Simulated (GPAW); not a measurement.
# Energy-loss spectra of CoSi2 at finite momentum

What would EELS show for CoSi2 at finite q? The cell comes from an older database entry, whose edges can differ from later determinations, mostly by under a per cent.

Main program and level: GPAW 26.7.0; DFT, RPBE, plane-wave PAW (GPAW data sets), scalar-relativistic, RPA, finite momentum transfer.

The database entry behind the starting cell differs from later determinations by our own check (0.1 to 0.3 % short, probably kX units), so it need not match the best structure at ambient conditions.

## (1) The starting structure

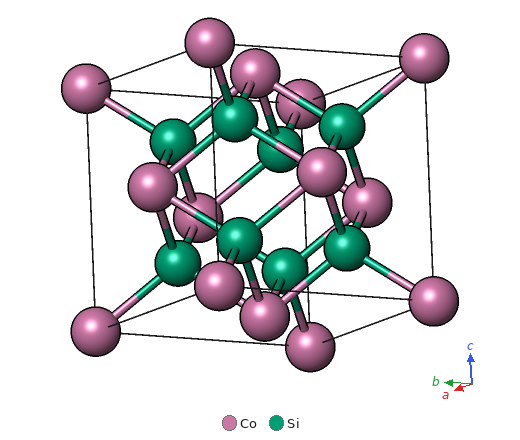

The starting structure, seen from a free direction (cobalt pink, silicon teal). This picture shows the conventional cell, with its axes. Some periodic images of atoms are drawn too.

Coordinates:

```cif
data_structure
_symmetry_space_group_name_H-M 'Fm-3m'
_symmetry_Int_Tables_number 225
_cell_length_a 5.3560
_cell_length_b 5.3560
_cell_length_c 5.3560
_cell_angle_alpha 90.000
_cell_angle_beta 90.000
_cell_angle_gamma 90.000
_cell_volume 153.65
loop_
_atom_site_label
_atom_site_type_symbol
_atom_site_symmetry_multiplicity
_atom_site_Wyckoff_symbol
_atom_site_fract_x
_atom_site_fract_y
_atom_site_fract_z
_atom_site_occupancy
Co1 Co 4 a 0.00000 0.00000 0.00000 1
Si1 Si 8 c 0.25000 0.25000 0.75000 1
```

## (2) Ground state

First the ground state: is it a metal or has it a gap?

This step: DFT, RPBE, plane-wave PAW (GPAW data sets), scalar-relativistic, ground state (GPAW 26.7.0).

gs.py reads:

```python
from ase import Atoms
from ase.dft.bandgap import bandgap
from gpaw import GPAW, PW, FermiDirac

atoms = Atoms(['Co', 'Si', 'Si'],
              cell=[[0.000000000000, 2.678000000000, 2.678000000000],
                    [2.678000000000, 0.000000000000, 2.678000000000],
                    [2.678000000000, 2.678000000000, 0.000000000000]],
              scaled_positions=[[0.000000000000, 0.000000000000, 0.000000000000],
                                [0.750000000000, 0.750000000000, 0.750000000000],
                                [0.250000000000, 0.250000000000, 0.250000000000]],
              pbc=[True, True, True])
atoms.set_initial_magnetic_moments([2.0, 0.0, 0.0])
atoms.calc = GPAW(mode=PW(500), xc='RPBE', kpts={'size': (7, 7, 7), 'gamma': True},
                  occupations=FermiDirac(0.05), maxiter=150, txt='gs.txt')
print('energy (eV)', atoms.get_potential_energy())
print('Fermi level (eV)', atoms.calc.get_fermi_level())
print('valence electrons', atoms.calc.get_number_of_electrons())
print('gap (eV)', bandgap(atoms.calc, output=None)[0])
print('direct gap (eV)', bandgap(atoms.calc, direct=True, output=None)[0])
print('moments', atoms.get_magnetic_moments().round(3).tolist())
atoms.calc.write('gs.gpw')
```

The run is started by

```
OMP_NUM_THREADS=1 python gs.py
```

Numbers of over 12 decimals in the logs are rounded to 6 here.

The program printed:

```text
__  _  _
 | _ |_)|_||  |
 |__||  | ||/\| - 26.7.0

Versions:
  Python: 3.12.14
  ASE:    3.29.0
  Numpy:  2.5.5
  Scipy:  1.18.1
  Libxc:  7.0.0

Input parameters:
  mode=PW(ecut=500.0),
  kpts=MonkhorstPack(size=(7, 7, 7), gamma=True),
  maxiter=150,
  occupations=Occupations(name='fermi-dirac', width=0.05, fixmagmom=False),
  xc=XC(name='RPBE')

Diagonalizing LCAO Hamiltonian
Converting LCAO to pw mode

[...]
|         13 |        15.448 |     0.000 |        15.448 |     0.000 |
|        ... |               |           |               |           |
|         15 |        15.448 |     0.000 |        15.448 |     0.000 |

No gap
No difference between direct/indirect transitions

--- standard output ---
energy (eV) -19.105599
Fermi level (eV) 9.779323
valence electrons 17.0
gap (eV) 0.0
direct gap (eV) 0.0
moments [0.0, 0.0, 0.0]
[key lines of the parts left out:]
Converged in 11 steps
Free energy:     -19.109903
dipole moment: (-14.457984, -14.457984, -14.457984)  # |e|*Ang
```

Wall time 11 s (1 thread of Arm Neoverse V2, shared host); peak memory 0.15 GiB.

Numbers from this step:

```
energy       : -19.11 eV
Fermi energy : 9.779 eV
electrons    : 17
```

There are states at the Fermi level within the smearing, so the occupations stay smeared.

## (3) Bands for the response

At the fixed density, many empty bands are solved on the mesh of the response, since the spectrum sums over them.

This step: DFT, RPBE, plane-wave PAW (GPAW data sets), scalar-relativistic, bands at fixed density (GPAW 26.7.0).

nscf.py reads:

```python
from ase.dft.bandgap import bandgap
from gpaw import GPAW, FermiDirac

calc = GPAW('gs.gpw').fixed_density(kpts={'size': (16, 16, 16), 'gamma': True}, nbands=36, convergence={'bands': 30},
                                    occupations=FermiDirac(0.05), txt='nscf.txt')
print('gap (eV)', bandgap(calc, output=None)[0])
print('direct gap (eV)', bandgap(calc, direct=True, output=None)[0])
print('top band over the Fermi level (eV)', min(calc.get_eigenvalues(kpt=k)[29] for k in range(len(calc.get_ibz_k_points()))) - calc.get_fermi_level())
calc.write('full.gpw', mode='all')
```

The run is started by

```
OMP_NUM_THREADS=1 python nscf.py
```

The program printed:

```text
Diagonalizing LCAO Hamiltonian
Converting LCAO to pw mode
convergence criteria:
- Maximum integral of absolute [eigenst]ate change: 4e-08 eV^2 / valence electron
maximum number of iterations: 150

SCF iterations
|iter     |      energy | eigst |  dens |  magmom |
|iter:   1||             | +3.00 |       |  +0.0000|
|iter:   2||             | +1.08 |       |  +0.0000|
|iter:   3||             | -0.30 |       |  +0.0000|
[...]
[... 35 further cycles ...]
[...]
|iter:  53||             | -7.34 |       |  +0.0000|
|iter:  54||             | -7.36 |       |  +0.0000|
|iter:  55||             | -7.41c|       |  +0.0000|
SCF steps: 55
  __  _  _
 | _ |_)|_||  |
 |__||  | ||/\| - 26.7.0

Versions:
  Python: 3.12.14
  ASE:    3.29.0
  Numpy:  2.5.5
  Scipy:  1.18.1
  Libxc:  7.0.0

Input parameters:
  mode=PW(ecut=500.0),
  convergence={'bands': 30},
  gpts=array([20, 20, 20]),
  kpts=MonkhorstPack(size=(16, 16, 16), gamma=True),
  maxiter=150,
  nbands=36,
  occupations=Occupations(name='fermi-dirac', width=0.05, fixmagmom=False),
  parallel={},
  xc=XC(name='RPBE')

--- standard output ---
gap (eV) 0.0
direct gap (eV) 0.0
top band over the Fermi level (eV) 26.422156
```

The job ended after 7.4 min (1 thread; peak memory 0.35 GiB).

## (4) Loss at finite momentum

The inverse dielectric function at finite momentum is what electrons and inelastic X-rays measure.

This step: DFT, RPBE, plane-wave PAW (GPAW data sets), scalar-relativistic, RPA, finite momentum transfer (GPAW 26.7.0).

eels.py reads:

```python
import numpy as np
from gpaw.response.df import DielectricFunction

df = DielectricFunction('full.gpw', frequencies={'type': 'nonlinear', 'domega0': 0.03, 'omega2': 8},
                        ecut=30,
                        eta=0.05,
                        nbands=30,
                        txt='df.txt')
for i, q_c in enumerate([[0.0625000000, 0.0000000000, 0.0000000000], [0.1250000000, 0.0000000000, 0.0000000000], [0.1875000000, 0.0000000000, 0.0000000000], [0.3750000000, 0.0000000000, 0.0000000000], [0.5000000000, 0.0000000000, 0.0000000000]]):
    df.get_eels_spectrum(xc='RPA', q_c=np.array(q_c), filename=f'eels_{i}.csv')
```

The run is started by

```
OMP_NUM_THREADS=1 python eels.py
```

The program printed:

```text
Using integrator: PointIntegrator
NonLinearFrequencyDescriptor(from 0.000 to 44.848 eV, 451 points)
Nonperiodic BCs:  [False False False]
Using integrator: PointIntegrator
NonLinearFrequencyDescriptor(from 0.000 to 44.848 eV, 451 points)
Nonperiodic BCs:  [False False False]
Using integrator: PointIntegrator

Calculating chi0 body with:
    Ground state adapter containing:
    Number of spins: 2
    Number of kpoints: 4096
    Number of irreducible kpoints: 145
    Number of completely occupied states: 6
    Number of partially occupied states: 9

    Linear response parametrization:
    q_c: [0.0625, 0.0, 0.0]
    Number of frequency points: 451
    Planewave cutoff: 30.0
    Number of bands: 30
    Number of planewaves: 15
    Broadening (eta): 0.05

Integrating chi0 body.

Symmetries of q_c:
    Direct symmetries (Uq -> q): 6
    Indirect symmetries (TUq -> q): 0
In total 6 allowed symmetries.

816 groups of equivalent kpoints. 80.078125% reduction.

Integral kind: spectral function
```

Elapsed: 2.7 min, on 1 thread; peak memory 0.25 GiB.

Numbers from this step:

* centre of weight of the strongest loss peak in the window: 21.52 eV

The loss function −Im 1/ε(q,E) has structure finer than the step of the table below, so its rows give means over 2.5 eV, whole bins alone (the curve runs from 0 to 26.3 eV). Peaks (eV: height): q = 0.13 Å⁻¹ 20.57: 3.82; q = 0.25 Å⁻¹ 20.57: 3.62; q = 0.38 Å⁻¹ 21.22: 3.40; q = 0.76 Å⁻¹ 21.89: 2.70; q = 1.02 Å⁻¹ 22.87: 2.13.

The momentum lies along (-0.58, 0.58, 0.58); shown as far as the bands summed reach, 26 eV. The loss function −Im 1/ε(q,E) by energy loss; means over each step:

| energy loss (eV) | q = 0.13 Å⁻¹ | q = 0.25 Å⁻¹ | q = 0.38 Å⁻¹ | q = 0.76 Å⁻¹ | q = 1.02 Å⁻¹ |
| --- | --- | --- | --- | --- | --- |
| 2.5 | 0.0779 | 0.0671 | 0.0584 | 0.0462 | 0.0358 |
| 5.0 | 0.0610 | 0.0631 | 0.0660 | 0.0660 | 0.0715 |
| 7.5 | 0.0832 | 0.0813 | 0.0810 | 0.100 | 0.109 |
| 10.0 | 0.148 | 0.147 | 0.146 | 0.147 | 0.171 |
| 12.5 | 0.239 | 0.238 | 0.234 | 0.222 | 0.224 |
| 15.0 | 0.516 | 0.501 | 0.481 | 0.400 | 0.390 |
| 17.5 | 1.25 | 1.20 | 1.13 | 0.870 | 0.659 |
| 20.0 | 2.98 | 2.87 | 2.70 | 1.90 | 1.39 |
| 22.5 | 3.11 | 3.10 | 3.06 | 2.51 | 1.90 |
| 25.0 | 1.82 | 1.83 | 1.86 | 2.00 | 1.86 |

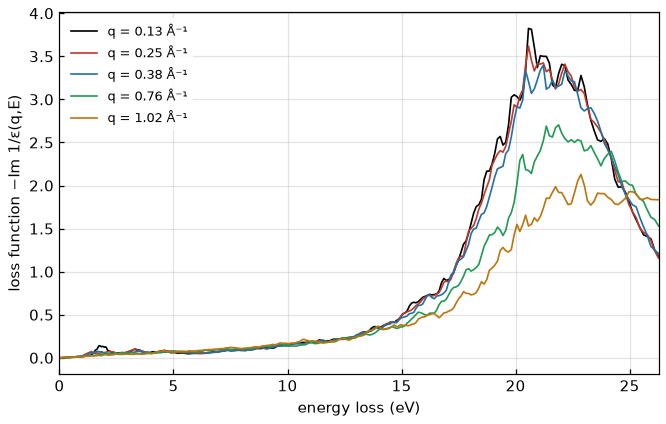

Loss function −Im 1/ε(q,E) against energy loss.

## (5) Results

```json
{"centre of weight of the strongest loss peak in the window (loss at finite momentum, q = 0.13 per Å)": "21.5 eV"}
```

What this shows: At q = 0.13 Å⁻¹ the loss function has distinct maxima near 20.6 eV, 22.1 eV and 22.9 eV. Heights and fine structure depend on the k-mesh and the broadening typed. The window ends at 26 eV, and stronger loss can lie above it. 

[Machine, clock and banner lines and Python warnings are left out of the logs.]

[Logs are printed without paths, hosts, clocks, repeated set-up lines and the standing remarks that a program may print on its own settings, such as how far it seeks lower states.]

[Hosts, paths, dates, database ids (printed as entryN), source tags and the programs' standing remarks are cut or masked in the printed files.]
